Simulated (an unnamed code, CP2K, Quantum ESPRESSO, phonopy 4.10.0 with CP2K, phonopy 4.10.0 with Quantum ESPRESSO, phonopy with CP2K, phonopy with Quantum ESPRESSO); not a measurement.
# AlP (P6_3mc): converging finite-displacement phonons

Which setting is enough for the force constants of AlP (P6_3mc)?

Calculated with Quantum ESPRESSO 7.5; DFT LDA, plane waves, GBRV ultrasoft pseudopotentials (first level).

**1. Starting point**

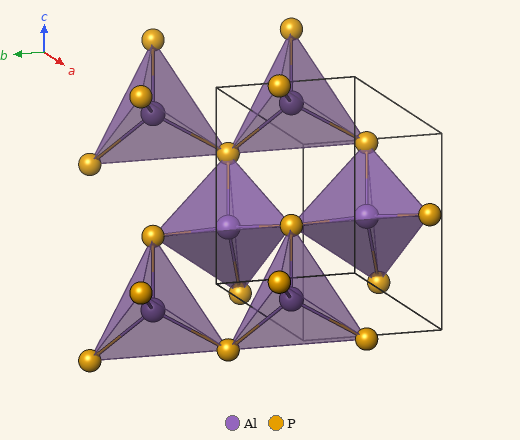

The starting structure, seen from a free direction (aluminium purple, phosphorus orange). 1×2×1 cells are drawn. Some periodic images of atoms are drawn too.

As a file:

```cif
data_structure
_symmetry_space_group_name_H-M 'P 1'
_symmetry_Int_Tables_number 1
_cell_length_a 3.8635
_cell_length_b 3.8635
_cell_length_c 6.3414
_cell_angle_alpha 90.000
_cell_angle_beta 90.000
_cell_angle_gamma 120.000
_cell_volume 81.97
loop_
_atom_site_label
_atom_site_type_symbol
_atom_site_fract_x
_atom_site_fract_y
_atom_site_fract_z
_atom_site_occupancy
Al1 Al 0.33333 0.66667 0.00007 1
Al2 Al 0.66667 0.33333 0.50007 1
P3 P 0.33333 0.66667 0.37493 1
P4 P 0.66667 0.33333 0.87493 1
```

**2. A first look**

A cheap run with smearing and empty bands tells whether the crystal has a gap, which sets the smearing width and the k meshes later on.

This step: DFT LDA, scalar-relativistic, plane waves, PAW; PAW set soft_1 (unnamed code).

input.yaml

```yaml
crystal:
  lattice:
    - [3.86348279, 0.0, 0.0]
    - [-1.93174139, 3.34587424, 0.0]
    - [0.0, 0.0, 6.34144315]
  atoms:
    - { symbol: Al, position: [0.33333333, 0.66666667, 6.9e-05] }
    - { symbol: Al, position: [0.66666667, 0.33333333, 0.500069] }
    - { symbol: P, position: [0.33333333, 0.66666667, 0.374931] }
    - { symbol: P, position: [0.66666667, 0.33333333, 0.874931] }
kpoints:
  mp_grid: { grid: [6, 6, 4] }
hamiltonian:
  xc: lda
  pseudopotentials: { kind: paw, paw: { folder: soft_1 }, xc_functional: pbe }
scf:
  occupations: { method: gaussian, width: 0.1 }
output:
  forces: true
  stress: true
  eigenvalues: true
```

On the command line:

```sh
dft run input.yaml --threads 2 --pin off --max-ram 5120MiB --backend cpu --events-out ev --progress --plain --runs-dir out
```

Numbers of over 12 decimals in the logs are rounded to 6 here.

Output:

```text
Engine: dft, aarch64-unknown-linux-gnu
Pseudopotentials: kind: paw
Pseudopotential: Al, paw, valence charge 3, recommended cutoff 420 eV (normal), soft_1/Al.paw
Pseudopotential: P, paw, valence charge 5, recommended cutoff 420 eV (normal), soft_1/P.paw
Functional definition: SPW92
  exchange = slater_x
  correlation = pw_c
Crystal: 4 atoms, lattice volume = 81.974 Å³
Basis set: ecut = 420 eV, 1617 PW (Γ)
Bands: 12, of which v1, the nominal top of the filled ones, is band 8 counted from 1 (7 counted from 0)
Symmetry: 12 space group operations
Space group: P63mc (ITA 186), of the structure as read, at distance tolerance 4.3e-5 Å
k-points: 21 of 144 (time reversal used)
Non-local potential: Al, projectors of the file, l = 0: 2, l = 1: 2, l = 2: 1
Non-local potential: P, projectors of the file, l = 0: 2, l = 1: 2, l = 2: 1
[...]
E_smearing   = -0.000000  (= −TS)
  E_closure    = -0.000000  (closes the sum)
  Σ components = -2480.048385   (vs F -2480.048385, Δ=0.00e0)
--- Forces (eV/Å), atoms counted from 1 ---
  atom   1  Al     0.00000000     0.00000000    -0.00392888
  atom   2  Al    -0.00000000    -0.00000000    -0.00392888
  atom   3  P      0.00000000     0.00000000     0.00392249
  atom   4  P     -0.00000000    -0.00000000     0.00392249
  max |Σ_I F_I| component: 1.28e-5 eV/Å
--- Stress (GPa, compression-positive) ---
       -1.832954      -0.000000      -0.000000
        0.000000      -1.832954       0.000000
       -0.000000       0.000000      -1.864817
  P = ⅓ Tr σ = -1.8436 GPa (-18.436 kbar)
--- Band table (eV; the first three rows and the last of 21) ---
  k-point 0: bands = [... 4 lower, 3.9584, 4.7737, 4.8884, 4.8884, 7.1463, 7.9496, 9.0358, 9.0358]
  k-point 1: bands = [... 4 lower, 4.0734, 4.0734, 4.7261, 4.7261, 7.3622, 8.6289, 9.1458, 9.1458]
  k-point 2: bands = [... 4 lower, 4.3766, 4.3766, 4.3766, 4.3766, 7.9676, 7.9676, 9.5529, 9.5529]
  k-point 20: bands = [... 4 lower, 1.4042, 1.4042, 3.6512, 3.6512, 7.8692, 7.8692, 9.4731, 9.4731]
[key lines of the parts left out:]
SCF converged after 7 iterations
Free energy (F): -2480.048385 eV
Fermi energy:    5.787553 eV
```

It took 1.3 s on 2 threads of Arm Neoverse V1, shared host; peak memory 0.36 GiB; 2.5 s of CPU time.

Worked out from the results:

* pressure: -1.844 GPa
* gap on the k-mesh: 1.801 eV
* volume per atom: 20.49 Å³

A gap of 1.8 eV opens on this mesh, so the crystal is taken as an insulator; the start stands at -1.8 GPa.

**3. The level's own cell, Quantum ESPRESSO LDA**

A level has its own equilibrium cell, which is sought here; levels that aren't relaxed below take the first one's cell. Plane waves with GBRV ultrasoft potentials: the basis doesn't move with the atoms and converges with the cutoff.

This step: DFT LDA, plane waves, GBRV ultrasoft pseudopotentials (Quantum ESPRESSO 7.5).

relax.py

```python
import os
import numpy as np
from ase.io import read, write
from ase.calculators.espresso import Espresso, EspressoProfile
from ase.constraints import FixSymmetry
from ase.optimize import BFGS
from ase.filters import FrechetCellFilter

def calculator(label):
    return Espresso(profile=EspressoProfile(command='mpirun -n 2 pw.x -nk 2', pseudo_dir=os.path.abspath('pseudo')), directory=label,
                    pseudopotentials={'Al': 'Al.upf', 'P': 'P.upf'}, kpts=(9, 9, 4),
                    input_data=dict(ecutwfc=54.0, ecutrho=324.0, occupations='smearing', smearing='gaussian', degauss=0.002, conv_thr=1e-10,
                                    mixing_beta=0.7, electron_maxstep=200, tprnfor=True, tstress=True))

atoms = read('POSCAR')
atoms.set_constraint(FixSymmetry(atoms, symprec=1e-3))
atoms.calc = calculator('relax')
opt = BFGS(FrechetCellFilter(atoms), trajectory='relax.traj')
if not opt.run(fmax=0.002, steps=80):
    raise RuntimeError('relaxation not converged')
print('cell', atoms.cell.cellpar().round(4), 'volume per atom', round(atoms.get_volume() / len(atoms), 4))
```

POSCAR

```
Al P 
 1.0000000000000000
     3.8634827899999999    0.0000000000000000    0.0000000000000000
    -1.9317413900000000    3.3458742400000001    0.0000000000000000
     0.0000000000000000    0.0000000000000000    6.3414431499999999
 Al  P  
   2   2
Direct
  0.3333333300000000  0.6666666700000000  0.0000690000000000
  0.6666666700000000  0.3333333300000000  0.5000690000000000
  0.3333333300000000  0.6666666700000000  0.3749310000000000
  0.6666666700000000  0.3333333300000000  0.8749310000000000
```

On the command line:

```sh
python relax.py
```

Output:

```text
[banners, grids, parts of the stress and lines that vanish by symmetry left out]
[clock times left out]
Step          Energy          fmax
BFGS:    0     -606.610029        0.249805
BFGS:    1     -606.612452        0.221147
BFGS:    2     -606.621031        0.008404
BFGS:    3     -606.621039        0.004652
[...]
BFGS:    7     -606.621046        0.003698
BFGS:    8     -606.621047        0.001895
cell [  3.8335   3.8335   6.2976  90.      90.     120.    ] volume per atom 20.0377
```

Relaxation path:

```tsv
step	energy less that of the first step (eV)	largest force (eV/Å)	volume (Å³)
1	0.0000	0.0009	81.97
2	-0.0024	0.0001	81.76
3	-0.0110	0.0065	80.12
4	-0.0110	0.0047	80.16
5	-0.0110	0.0032	80.16
6	-0.0110	0.0010	80.16
7	-0.0110	0.0018	80.16
8	-0.0110	0.0024	80.15
9	-0.0110	0.0015	80.15
```

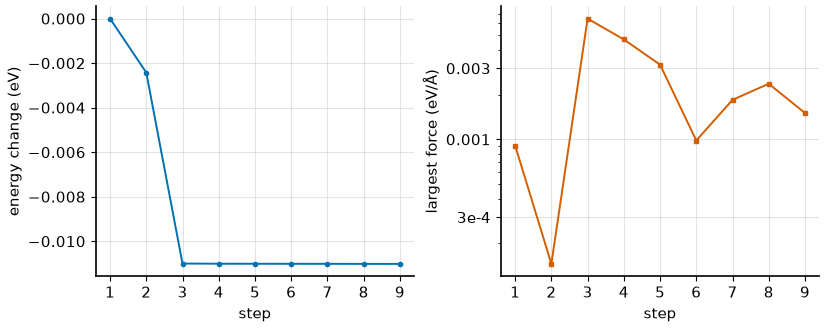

Energy and largest force along the relaxation.

```tsv
conventional cell, symmetrised	before	after	change
a (Å)	3.863	3.834	-0.8 %
b (Å)	3.863	3.834	-0.8 %
c (Å)	6.341	6.298	-0.7 %
volume (Å³/atom)	20.49	20.04	-2.2 %
```

The relaxed structure:

```cif
data_structure
_symmetry_space_group_name_H-M 'P 1'
_symmetry_Int_Tables_number 1
_cell_length_a 3.8335
_cell_length_b 3.8335
_cell_length_c 6.2976
_cell_angle_alpha 90.000
_cell_angle_beta 90.000
_cell_angle_gamma 120.000
_cell_volume 80.15
loop_
_atom_site_label
_atom_site_type_symbol
_atom_site_fract_x
_atom_site_fract_y
_atom_site_fract_z
_atom_site_occupancy
Al1 Al 0.33333 0.66667 0.00017 1
Al2 Al 0.66667 0.33333 0.50017 1
P3 P 0.33333 0.66667 0.37483 1
P4 P 0.66667 0.33333 0.87483 1
```

Worked out from the results:

* volume per atom: 20.04 Å³

The cutoff is raised for this step, since the stress converges more slowly than the forces and a low one would shrink the cell.

**4. Displaced cells, Quantum ESPRESSO LDA (own cell)**

At the zone centre all cells move alike, so single atoms of the unit cell are moved, by 0.02 Å along the few directions that symmetry leaves unlike. A plane-wave run of another program serves as the yardstick of the series.

forces.py

```python
import os
import numpy as np
from ase.io import read, write
from ase.calculators.espresso import Espresso, EspressoProfile
from glob import glob

def calculator(label):
    return Espresso(profile=EspressoProfile(command='mpirun -n 2 pw.x -nk 2', pseudo_dir=os.path.abspath('pseudo')), directory=label,
                    pseudopotentials={'Al': 'Al.upf', 'P': 'P.upf'}, kpts=(9, 9, 4),
                    input_data=dict(ecutwfc=40.0, ecutrho=240.0, occupations='smearing', smearing='gaussian', degauss=0.002, conv_thr=1e-10,
                                    mixing_beta=0.7, electron_maxstep=200, tprnfor=True, tstress=False))

forces = []
for name in sorted(glob('POSCAR-*')):
    atoms = read(name, format='vasp')
    atoms.calc = calculator(name.replace('POSCAR', 'disp'))
    forces.append(atoms.get_forces())
    print(name, 'energy', round(atoms.get_potential_energy(), 6), 'eV  largest force', round(float(abs(forces[-1]).max()), 5), 'eV/A', flush=True)
np.save('forces.npy', np.array(forces))
```

POSCAR

```
Al P 
 1.0000000000000000
     3.8335427703848604    0.0000000000000000    0.0000000000000000
    -1.9167713851924302    3.3199454256474632    0.0000000000000000
     0.0000000000000000    0.0000000000000000    6.2976334999999990
 Al  P  
   2   2
Direct
  0.3333333333333333  0.6666666666666666  0.0001726000000000
  0.6666666666666666  0.3333333333333333  0.5001726000000000
  0.3333333333333333  0.6666666666666666  0.3748274000000000
  0.6666666666666666  0.3333333333333333  0.8748274000000000
```

displace.py

```python
import phonopy
from phonopy.interface.calculator import read_crystal_structure, write_supercells_with_displacements

cell, info = read_crystal_structure('POSCAR', interface_mode='vasp')
ph = phonopy.Phonopy(cell, supercell_matrix=[1, 1, 1], primitive_matrix='P')
ph.generate_displacements(distance=0.02)
write_supercells_with_displacements('vasp', ph.supercell, ph.supercells_with_displacements)
ph.save('phonopy_disp.yaml')
print(len(ph.supercells_with_displacements), 'displaced supercells of', len(ph.supercell), 'atoms')
```

On the command line:

```sh
python displace.py
python forces.py
```

Output:

```text
POSCAR-001 energy -606.617936 eV  largest force 0.21498 eV/A
POSCAR-002 energy -606.618024 eV  largest force 0.20213 eV/A
POSCAR-003 energy -606.618022 eV  largest force 0.20458 eV/A
POSCAR-004 energy -606.617942 eV  largest force 0.21602 eV/A
```

The largest force components lie between 0.20 and 0.22 eV/Å. The forces are taken at 40 Ry, well under the cutoff of the relaxation, so they carry a larger basis error.

**5. Force constants by phonopy, Quantum ESPRESSO LDA (own cell)**

Forces over shifts give the constants, symmetry fills in the rest, and the drift of the forces is removed so that the acoustic modes vanish at Γ.

phonons.py

```python
import numpy as np
import phonopy

ph = phonopy.load('phonopy_disp.yaml', produce_fc=False, is_nac=False)
f = np.load('forces.npy')
ph.forces = f - f.mean(axis=1, keepdims=True)
ph.produce_force_constants()
ph.symmetrize_force_constants()
ph.run_qpoints([[0, 0, 0]])
print('THz', np.round(ph.qpoints.frequencies[0], 3))
ph.set_irreps([0, 0, 0], degeneracy_tolerance=0.05)
ph.show_irreps()
```

On the command line:

```sh
python phonons.py
```

Output:

```text
THz [-0.     0.     0.     2.991  2.991 10.065 12.006 12.773 12.773 13.037
 13.199 13.199]

-------------------------------
  Irreducible representations
-------------------------------
q-point: [0. 0. 0.]
Point group: 6mm
Point group at q-point: 6mm

Original rotation matrices:

     1         2         3         4         5         6
 --------  --------  --------  --------  --------  --------
  1  0  0   1 -1  0   0 -1  0  -1  0  0  -1  1  0   0  1  0
  0  1  0   1  0  0   1 -1  0   0 -1  0  -1  0  0  -1  1  0
  0  0  1   0  0  1   0  0  1   0  0  1   0  0  1   0  0  1

     7         8         9        10        11        12
 --------  --------  --------  --------  --------  --------
  0  1  0   1  0  0   1 -1  0   0 -1  0  -1  0  0  -1  1  0
  1  0  0   1 -1  0   0 -1  0  -1  0  0  -1  1  0   0  1  0
  0  0  1   0  0  1   0  0  1   0  0  1   0  0  1   0  0  1

Transformation matrix:

 1.000  0.000  0.000
 0.000  1.000  0.000
 0.000  0.000  1.000

Rotation matrices after transformation matrix:

     E        C6        C3        C2        C3        C6
 --------  --------  --------  --------  --------  --------
  1  0  0   1 -1  0   0 -1  0  -1  0  0  -1  1  0   0  1  0
  0  1  0   1  0  0   1 -1  0   0 -1  0  -1  0  0  -1  1  0
  0  0  1   0  0  1   0  0  1   0  0  1   0  0  1   0  0  1

    sgd       sgv       sgd       sgv       sgd       sgv
 --------  --------  --------  --------  --------  --------
  0  1  0   1  0  0   1 -1  0   0 -1  0  -1  0  0  -1  1  0
  1  0  0   1 -1  0   0 -1  0  -1  0  0  -1  1  0   0  1  0
  0  0  1   0  0  1   0  0  1   0  0  1   0  0  1   0  0  1

Character table:

  1 (  -0.000): Not found. Try adjusting tolerance value in IRREPS.
    ( 3,   0.0) ( 2,   0.0) ( 0,   0.0) ( 1, 180.0) ( 0,   0.0) ( 2,   0.0)
    ( 1,   0.0) ( 1,   0.0) ( 1,   0.0) ( 1,   0.0) ( 1,   0.0) ( 1,   0.0)

  4 (   2.991): E2
    ( 2,   0.0) ( 1, 180.0) ( 1, 180.0) ( 2,   0.0) ( 1, 180.0) ( 1, 180.0)
    ( 0,   0.0) ( 0,   0.0) ( 0,   0.0) ( 0,   0.0) ( 0,   0.0) ( 0,   0.0)

  6 (  10.065): B1
    ( 1,   0.0) ( 1, 180.0) ( 1,   0.0) ( 1, 180.0) ( 1,   0.0) ( 1, 180.0)
    ( 1, 180.0) ( 1,   0.0) ( 1, 180.0) ( 1,   0.0) ( 1, 180.0) ( 1,   0.0)

  7 (  12.006): B1
    ( 1,   0.0) ( 1, 180.0) ( 1,   0.0) ( 1, 180.0) ( 1,   0.0) ( 1, 180.0)
    ( 1, 180.0) ( 1,   0.0) ( 1, 180.0) ( 1,   0.0) ( 1, 180.0) ( 1,   0.0)

  8 (  12.773): E2
    ( 2,   0.0) ( 1, 180.0) ( 1, 180.0) ( 2,   0.0) ( 1, 180.0) ( 1, 180.0)
    ( 0,   0.0) ( 0,   0.0) ( 0,   0.0) ( 0,   0.0) ( 0,   0.0) ( 0,   0.0)

 10 (  13.037): A1
    ( 1,   0.0) ( 1,   0.0) ( 1,   0.0) ( 1,   0.0) ( 1,   0.0) ( 1,   0.0)
    ( 1,   0.0) ( 1,   0.0) ( 1,   0.0) ( 1,   0.0) ( 1,   0.0) ( 1,   0.0)

 11 (  13.199): E1
    ( 2,   0.0) ( 1,   0.0) ( 1, 180.0) ( 2, 180.0) ( 1, 180.0) ( 1,   0.0)
    ( 0,   0.0) ( 0,   0.0) ( 0,   0.0) ( 0,   0.0) ( 0,   0.0) ( 0,   0.0)
```

Worked out from the results:

```
highest optical zone-centre mode (no LO-TO term) : 440.3 cm⁻¹
lowest optical zone-centre mode                  : 99.75 cm⁻¹
```

No LO-TO term; unit eigenvectors of the mass-weighted matrix. The modes at Γ (shares of kinetic energy by element, %):

```tsv
mode	frequency (cm⁻¹)	Al %	P %
1	0.0	47	53
2	0.0	47	53
3	0.0	47	53
4	99.8	47	53
5	99.8	47	53
6	335.7	32	68
7	400.5	68	32
8	426.1	53	47
9	426.1	53	47
10	434.9	53	47
11	440.3	53	47
12	440.3	53	47
```

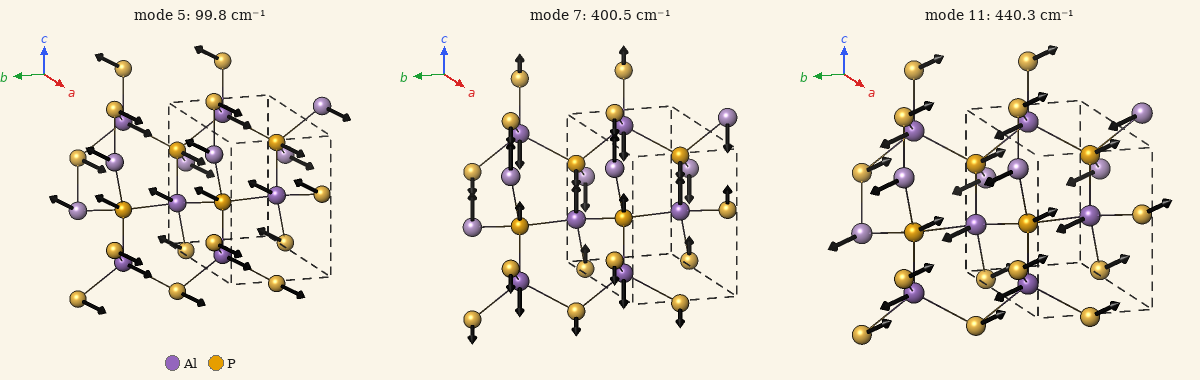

Displacement patterns of modes 5, 7 and 11 at Γ; arrows are exaggerated. 1×2×1 cells are drawn. Some periodic images of atoms are drawn too.

The lowest optical mode at Γ lies at 100 cm⁻¹.

**6. Displaced cells, shift 0.02 Å**

A small shift can drown in the noise of the forces and a large one picks up anharmonic terms, so the shift is scanned. Gaussian orbitals (SZV-MOLOPT-SR-GTH) carry the states and a plane-wave grid the density; both limit the forces.

This step: DFT LDA, Gaussian and plane waves, SZV-MOLOPT-SR-GTH basis, GTH pseudopotentials (CP2K 2026.2).

forces.py

```python
import os
import numpy as np
from ase.io import read, write
from ase.units import Rydberg
from ase.calculators.cp2k import CP2K
from glob import glob

INP = '''&FORCE_EVAL
 &DFT
  &XC
   &XC_FUNCTIONAL PADE
   &END
  &END
  &MGRID
   REL_CUTOFF 60
  &END
  &QS
   EPS_DEFAULT 1E-12
  &END
  &KPOINTS
   SCHEME MONKHORST-PACK 9 9 4
   GAMMA_CENTERED T
  &END
  &SCF
   EPS_SCF 2E-8
   SCF_GUESS ATOMIC
   ADDED_MOS 8
   &DIAGONALIZATION
   &END
   &MIXING
    METHOD BROYDEN_MIXING
    ALPHA 0.2
    NBUFFER 10
   &END
   &SMEAR
    METHOD FERMI_DIRAC
    ELECTRONIC_TEMPERATURE 300
   &END
  &END
 &END
&END'''

def calculator(label):
    return CP2K(command='mpirun -n 2 cp2k.psmp -s', label=label, xc=None, basis_set='SZV-MOLOPT-SR-GTH', basis_set_file='BASIS_MOLOPT',
                potential_file='GTH_POTENTIALS', pseudo_potential='GTH-PADE', cutoff=800 * Rydberg, max_scf=200,
                stress_tensor=False, print_level='MEDIUM', inp=INP)

forces = []
for name in sorted(glob('POSCAR-*')):
    atoms = read(name, format='vasp')
    atoms.calc = calculator(name.replace('POSCAR', 'disp'))
    forces.append(atoms.get_forces())
    print(name, 'energy', round(atoms.get_potential_energy(), 6), 'eV  largest force', round(float(abs(forces[-1]).max()), 5), 'eV/A', flush=True)
    atoms.calc.close()
np.save('forces.npy', np.array(forces))
```

POSCAR is that of step 4.

displace.py is that of step 4.

On the command line:

```sh
python displace.py
python forces.py
```

Output:

```text
POSCAR-001 energy -474.369382 eV  largest force 0.21729 eV/A
POSCAR-002 energy -474.367263 eV  largest force 0.33326 eV/A
POSCAR-003 energy -474.367323 eV  largest force 0.32574 eV/A
POSCAR-004 energy -474.369447 eV  largest force 0.20912 eV/A
```

The largest force components lie between 0.21 and 0.33 eV/Å.

**7. Force constants by phonopy, shift 0.02 Å**

phonons.py is that of step 5.

On the command line:

```sh
python phonons.py
```

Output:

```text
THz [-0.     0.     0.     3.758  3.758 11.557 13.601 14.47  14.47  14.846
 14.98  14.98 ]

-------------------------------
  Irreducible representations
-------------------------------
q-point: [0. 0. 0.]
Point group: 6mm
Point group at q-point: 6mm

Original rotation matrices:

     1         2         3         4         5         6
 --------  --------  --------  --------  --------  --------
  1  0  0   1 -1  0   0 -1  0  -1  0  0  -1  1  0   0  1  0
  0  1  0   1  0  0   1 -1  0   0 -1  0  -1  0  0  -1  1  0
  0  0  1   0  0  1   0  0  1   0  0  1   0  0  1   0  0  1

     7         8         9        10        11        12
 --------  --------  --------  --------  --------  --------
[...]
Transformation matrix:

 1.000  0.000  0.000
 0.000  1.000  0.000
 0.000  0.000  1.000

Rotation matrices after transformation matrix:

     E        C6        C3        C2        C3        C6
 --------  --------  --------  --------  --------  --------
[...]
sgd       sgv       sgd       sgv       sgd       sgv
 --------  --------  --------  --------  --------  --------
[...]
1  0  0   1 -1  0   0 -1  0  -1  0  0  -1  1  0   0  1  0
  0  0  1   0  0  1   0  0  1   0  0  1   0  0  1   0  0  1

Character table:

  1 (   0.000): Not found. Try adjusting tolerance value in IRREPS.
    ( 3,   0.0) ( 2,   0.0) ( 0,   0.0) ( 1, 180.0) ( 0,   0.0) ( 2,   0.0)
    ( 1,   0.0) ( 1,   0.0) ( 1,   0.0) ( 1,   0.0) ( 1,   0.0) ( 1,   0.0)

  4 (   3.758): E2
    ( 2,   0.0) ( 1, 180.0) ( 1, 180.0) ( 2,   0.0) ( 1, 180.0) ( 1, 180.0)
[...]
6 (  11.557): B1
[...]
7 (  13.601): B1
[...]
8 (  14.470): E2
[...]
10 (  14.846): A1
[...]
11 (  14.980): E1
    ( 2,   0.0) ( 1,   0.0) ( 1, 180.0) ( 2, 180.0) ( 1, 180.0) ( 1,   0.0)
    ( 0,   0.0) ( 0,   0.0) ( 0,   0.0) ( 0,   0.0) ( 0,   0.0) ( 0,   0.0)
```

The highest optical mode goes from 440 cm⁻¹ in the first run to 500 cm⁻¹ in the same cell.

**8. The two compared: Quantum ESPRESSO LDA GBRV ultrasoft 40 (own cell) and CP2K LDA SZV-MOLOPT-SR-GTH 800, shift 0.02 A**

Modes are matched by rank at each shared wavevector, so modes of unlike symmetry can be paired where their order differs.

Worked out from the results:

```
root-mean-square difference : 51.34 cm⁻¹
largest difference          : 60.32 cm⁻¹
```

Mode numbers are those of the first run; the acoustic modes at Γ are left out. Frequencies side by side, by row:

```tsv
q (reciprocal lattice)	mode	Quantum ESPRESSO LDA GBRV ultrasoft 40 (own cell) (cm⁻¹)	CP2K LDA SZV-MOLOPT-SR-GTH 800, shift 0.02 A (cm⁻¹)
0 0 0	4	99.75	125.4
0 0 0	5	99.75	125.4
0 0 0	6	335.7	385.5
0 0 0	7	400.5	453.7
0 0 0	8	426.1	482.7
0 0 0	9	426.1	482.7
0 0 0	10	434.9	495.2
0 0 0	11	440.3	499.7
0 0 0	12	440.3	499.7
```

The largest difference on the solved modes is 60.3 cm⁻¹, 14 % of the first level's highest frequency, between 435 and 495 cm⁻¹ as paired by rank.

**9. Displaced cells, shift 0.001 Å**

forces.py is that of step 6.

POSCAR is that of step 6.

displace.py, as its differences from that of step 6:

```diff
@@ -5,3 +5,3 @@
 ph = phonopy.Phonopy(cell, supercell_matrix=[1, 1, 1], primitive_matrix='P')
-ph.generate_displacements(distance=0.02)
+ph.generate_displacements(distance=0.001)
 write_supercells_with_displacements('vasp', ph.supercell, ph.supercells_with_displacements)
```

On the command line:

```sh
python displace.py
python forces.py
```

Output:

```text
POSCAR-001 energy -474.371433 eV  largest force 0.06557 eV/A
POSCAR-002 energy -474.371326 eV  largest force 0.07666 eV/A
POSCAR-003 energy -474.371326 eV  largest force 0.07627 eV/A
POSCAR-004 energy -474.371434 eV  largest force 0.06518 eV/A
```

The largest force components lie between 0.065 and 0.077 eV/Å.

(Continued in part 2 of 3.)

[Host names and launcher messages were left out of these logs when they were recorded.]

[Logs are printed without paths, hosts, clocks, repeated set-up lines and the standing remarks that a program may print on its own settings, such as how far it seeks lower states.]

[Hosts, paths, dates, database ids (printed as entryN), source tags and the programs' standing remarks are cut or masked in the printed files.]
